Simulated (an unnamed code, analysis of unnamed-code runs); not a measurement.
## Si (Fd-3m): the host for defect calculations

Before any defect goes in: Si (Fd-3m) at rest, and how it screens a charge.

Method: plane-wave PAW DFT, PBE; relaxation of the host's cell and atoms, in the first sound run; inputs show where later runs differ, in the unnamed code.

Experimental background.

“Periodic corner holes on the Si(111)-7×7 surface can trap silver atoms” (2022, pmc:9142567) quotes from earlier work for Si, diamond cubic (bulk crystal): lattice constant a (cubic lattice parameter, quoted experimental value) 5.431 Å [literature experimental value quoted without source or temperature in the computational …].

For Si, diamond cubic (unstructured n-type silicon wafer, reference for black silicon, 300 K), “Enhanced near-infrared absorber: two-step fabricated structured black silicon and its device application” (2018, pmc:6179974) gives, by absorptance spectroscopy with Tauc analysis: band gap (indirect optical gap from Tauc plot of Kubelka-Munk function) 1.12 eV [Extrapolated Tauc tangent of Kubelka-Munk function at room temperature; phonon-assisted …].

Report form: the programs' logs are mostly left out.

## 1. The starting structure

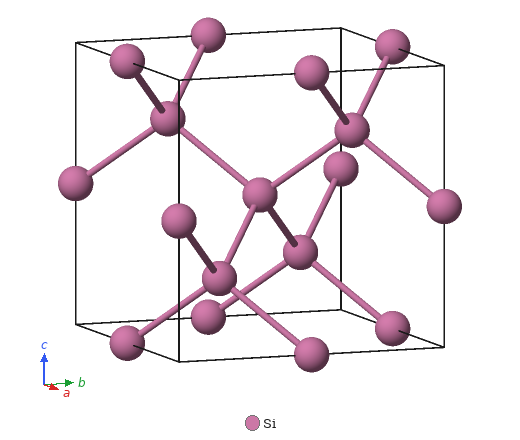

The starting structure, seen slightly off an axis (silicon pink). This picture shows the conventional cell, with its axes. Some periodic images of atoms are drawn too.

## 2. Host cell relaxation

Lattice and positions are set free, within the symmetry that the program keeps.

cell/input.yaml

```yaml
crystal:
  lattice:
    - [0.0, 2.7163948, 2.7163948]
    - [2.7163948, 0.0, 2.7163948]
    - [2.7163948, 2.7163948, 0.0]
  atoms:
    - { symbol: Si, position: [0.0, 0.0, 0.0] }
    - { symbol: Si, position: [0.25, 0.25, 0.25] }
basis:
  ecutwfc: 420
  xc_grid: 2
hamiltonian:
  xc: pbe
kpoints:
  mp_grid: { grid: [9, 9, 9] }
scf:
  occupations: { method: fixed }
  max_iter: 100
relax:
  f_tol: 0.005
  max_steps: 60
  cell: {}
output:
  forces: true
  stress: true
checkpoint:
  write: "../cell.run"
  compress: false
  write_wavefunctions: false
  write_every: 100000
```

Launch:

```bash
$ dft run input.yaml --threads 12 --pin off --max-ram 56524MiB --backend cuda --events-out ev --progress --plain --runs-dir out
```

It took 2.5 s on 1 × NVIDIA GB200 with 12 threads of Arm Neoverse V2, shared host; peak memory 1 GiB.

The steps of the relaxation:

```
step  energy less that of the first step (eV)  largest force component (eV/Å)  pressure (GPa)  volume (Å³)
   1                                   0.0000                          0.0000            1.91        40.09
   2                                  -0.0045                          0.0000            0.46        40.71
   3                                  -0.0048                          0.0000            0.01        40.91
  4*                                  -0.0049                          0.0000            0.02        40.91
```

Relaxation steps marked * repeat the geometry before them on a plane-wave basis chosen anew for their cell, so energy and pressure can jump there.

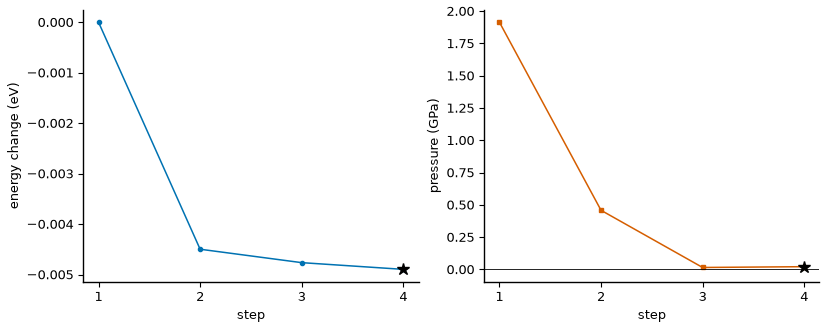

Energy and pressure along the relaxation. Stars mark steps on a basis chosen anew.

```
conventional cell, symmetrised  before  after  change
                         a (Å)   5.433  5.470  +0.7 %
                         b (Å)   5.433  5.470  +0.7 %
                         c (Å)   5.433  5.470  +0.7 %
              volume (Å³/atom)   20.04  20.46  +2.1 %
```

Final coordinates:

```xyz
2
Lattice="0.0000 2.7349 2.7349 2.7349 0.0000 2.7349 2.7349 2.7349 0.0000" Properties=species:S:1:pos:R:3 pbc="T T T"
Si    0.0000    0.0000    0.0000
Si    1.3675    1.3675    1.3675
```

Numbers from this step:

```yaml
pressure: 0.02080 GPa
```

The relaxation ends with a pressure of 0.02 GPa.

## 3. Dielectric tensors of the host

The response to a uniform electric field gives the electronic dielectric tensor.

This step: plane-wave PAW DFPT, PBE; dielectric tensors, Born charges and zone-centre modes of the host (unnamed code).

eps/input.yaml

```yaml
crystal:
  lattice:
    - [0.0, 2.7349101877, 2.7349101877]
    - [2.7349101877, 0.0, 2.7349101877]
    - [2.7349101877, 2.7349101877, 0.0]
  atoms:
    - { symbol: Si, position: [0.0, 0.0, 0.0] }
    - { symbol: Si, position: [0.25, 0.25, 0.25] }
basis:
  ecutwfc: 420
hamiltonian:
  xc: pbe
kpoints:
  mp_grid: { grid: [8, 8, 8] }
scf:
  occupations: { method: fixed }
  max_iter: 100
phonons:
  method: dfpt
  dielectric: true
  rigid_motions: translations
```

Run time: 6.5 s. Hardware: 1 × NVIDIA GB200 with 12 threads; peak memory 1.6 GiB; 20 s of CPU time.

Electronic dielectric tensor:

```
12.98  0.00  0.00
 0.00 12.98  0.00
 0.00  0.00 12.98
```

Static dielectric tensor:

```
12.98  0.00  0.00
 0.00 12.98  0.00
 0.00  0.00 12.98
```

The electronic dielectric tensor is isotropic, 12.98. The static dielectric tensor is isotropic, 12.98.

## 4. Primitive cell on a dense mesh

A dense mesh gives the host's converged energy, against which the supercell's sampling is tested.

This step: plane-wave PAW DFT, PBE; single point of the host's primitive cell on a dense mesh (unnamed code).

dense/input.yaml

```yaml
crystal:
  lattice:
    - [0.0, 2.7349101877, 2.7349101877]
    - [2.7349101877, 0.0, 2.7349101877]
    - [2.7349101877, 2.7349101877, 0.0]
  atoms:
    - { symbol: Si, position: [0.0, 0.0, 0.0] }
    - { symbol: Si, position: [0.25, 0.25, 0.25] }
basis:
  ecutwfc: 420
  xc_grid: 2
hamiltonian:
  xc: pbe
kpoints:
  mp_grid: { grid: [9, 9, 9] }
scf:
  occupations: { method: fermi_dirac, width: 0.01 }
  max_iter: 80
```

The job ended after 1.3 s (1 × NVIDIA GB200 with 12 threads; peak memory 1 GiB).

## 5. Self-consistent run

This step: plane-wave PAW DFT, PBE; single point of the defect-free supercell, a test of its k-points (unnamed code).

System of this step: Si (Fd-3m). The cell holds 216 atoms: 216 Si. Its edges and angles: a = 16.409 Å, b = 16.409 Å, c = 16.409 Å, α = 90.0°, β = 90.0°, γ = 90.0°.

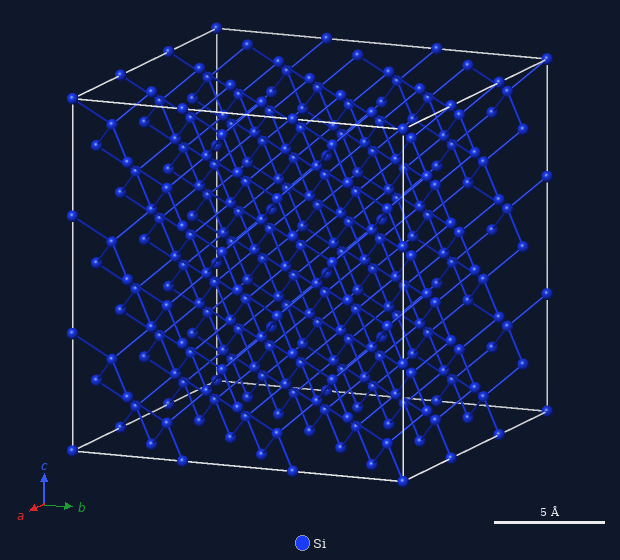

The cell of this step (silicon blue). Bonds to atoms that aren't drawn are left out. Some periodic images of atoms are drawn too.

pristine.sampling/input.yaml

```yaml
crystal:
  lattice:
    - [16.409461126, 0.0, 0.0]
    - [0.0, 16.409461126, 0.0]
    - [0.0, 0.0, 16.409461126]
  atoms:
    - { symbol: Si, position: [0.0, 0.0, 0.0] }
    - { symbol: Si, position: [0.0, 0.1666666667, 0.1666666667] }
    - { symbol: Si, position: [0.1666666667, 0.0, 0.1666666667] }
    - { symbol: Si, position: [0.1666666667, 0.1666666667, 0.0] }
    - { symbol: Si, position: [0.0833333333, 0.0833333333, 0.0833333333] }
    - { symbol: Si, position: [0.0833333333, 0.25, 0.25] }
    - { symbol: Si, position: [0.25, 0.0833333333, 0.25] }
    - { symbol: Si, position: [0.25, 0.25, 0.0833333333] }
    - { symbol: Si, position: [0.0, 0.0, 0.3333333333] }
    - { symbol: Si, position: [0.0, 0.1666666667, 0.5] }
    - { symbol: Si, position: [0.1666666667, 0.0, 0.5] }
    - { symbol: Si, position: [0.1666666667, 0.1666666667, 0.3333333333] }
    - { symbol: Si, position: [0.0833333333, 0.0833333333, 0.4166666667] }
    - { symbol: Si, position: [0.0833333333, 0.25, 0.5833333333] }
    - { symbol: Si, position: [0.25, 0.0833333333, 0.5833333333] }
    - { symbol: Si, position: [0.25, 0.25, 0.4166666667] }
    - { symbol: Si, position: [0.0, 0.0, 0.6666666667] }
    - { symbol: Si, position: [0.0, 0.1666666667, 0.8333333333] }
    - { symbol: Si, position: [0.1666666667, 0.0, 0.8333333333] }
    - { symbol: Si, position: [0.1666666667, 0.1666666667, 0.6666666667] }
    - { symbol: Si, position: [0.0833333333, 0.0833333333, 0.75] }
    - { symbol: Si, position: [0.0833333333, 0.25, 0.9166666667] }
    - { symbol: Si, position: [0.25, 0.0833333333, 0.9166666667] }
    - { symbol: Si, position: [0.25, 0.25, 0.75] }
    - { symbol: Si, position: [0.0, 0.3333333333, 0.0] }
    - { symbol: Si, position: [0.0, 0.5, 0.1666666667] }
    - { symbol: Si, position: [0.1666666667, 0.3333333333, 0.1666666667] }
    - { symbol: Si, position: [0.1666666667, 0.5, 0.0] }
    - { symbol: Si, position: [0.0833333333, 0.4166666667, 0.0833333333] }
    - { symbol: Si, position: [0.0833333333, 0.5833333333, 0.25] }
[... 180 atom lines left out ...]
    - { symbol: Si, position: [0.8333333333, 0.6666666667, 0.8333333333] }
    - { symbol: Si, position: [0.8333333333, 0.8333333333, 0.6666666667] }
    - { symbol: Si, position: [0.75, 0.75, 0.75] }
    - { symbol: Si, position: [0.75, 0.9166666667, 0.9166666667] }
    - { symbol: Si, position: [0.9166666667, 0.75, 0.9166666667] }
    - { symbol: Si, position: [0.9166666667, 0.9166666667, 0.75] }
basis:
  ecutwfc: 420
  xc_grid: 2
hamiltonian:
  xc: pbe
kpoints:
  mp_grid: { grid: [1, 1, 1] }
scf:
  occupations: { method: fermi_dirac, width: 0.01 }
  max_iter: 80
```

It took 3.1 s on 1 × NVIDIA GB200 with 12 threads; peak memory 1.6 GiB; 4.9 s of CPU time.

Numbers from this step:

```
energy over dense mesh : 0.01379 eV/atom
```

## 6. Results

```yaml
primitive_cell_vectors_lengths: 3.868, 3.868, 3.868 Å
electronic_dielectric_constant: 12.98
static_dielectric_constant: 12.98
gap_on_the_k_mesh_of_the_response_run_pbe: 0.65 eV
energy_an_atom_at_the_zone_centre_alone_less_that_on_the_dense_mesh: 0.014 eV
```

In words: Step 2: The cell grew by 2.1 % in volume. The k-mesh can miss the band edges, so this gap is an upper bound at this level. All at zero temperature.

Comparison with the measured values:

| quantity | measured | PBE |
| --- | --- | --- |
| lattice constant a (Å) | 5.431 | 5.470 (+0.7 %) |
| band gap (gap on the k-mesh) (eV) | 1.12 | 0.62 (-0.50 eV) |

Measured values from pmc:9142567 (2022) and pmc:6179974 (2018).

How well it matches: The lattice constant a is off by +0.7 %: fair agreement. The band gap is off by -0.50 eV. Local and semilocal functionals usually give gaps below the measured ones. The computed gap is read on a k-mesh, which can miss the band edges. An optical gap can lie under the band gap by the exciton's binding. Zero-point and thermal motion shift the measured gap. The grades are ours: good and fair within 0.7 and 1.5 % for the lattice constant a. For lattice constants the calculation has a static lattice, without zero-point motion or thermal expansion. As a rule both would widen the computed cell, so the excess over experiment is if anything larger than shown.

[Logs are printed without paths, hosts, clocks, repeated set-up lines and the standing remarks that a program may print on its own settings, such as how far it seeks lower states.]

[Hosts, paths, dates, database ids (printed as entryN), source tags and the programs' standing remarks are cut or masked in the printed files.]

[Runs of the host that timed out are not shown.]

[For some hosts the program warned that the k-mesh of the response run may be too coarse for force constants and the static dielectric constant; such warnings are not always shown.]

[The program warned that the k-mesh of a response run behind this text may be too coarse: force constants, and the static dielectric constant and all else formed from them, are not shown converged.]
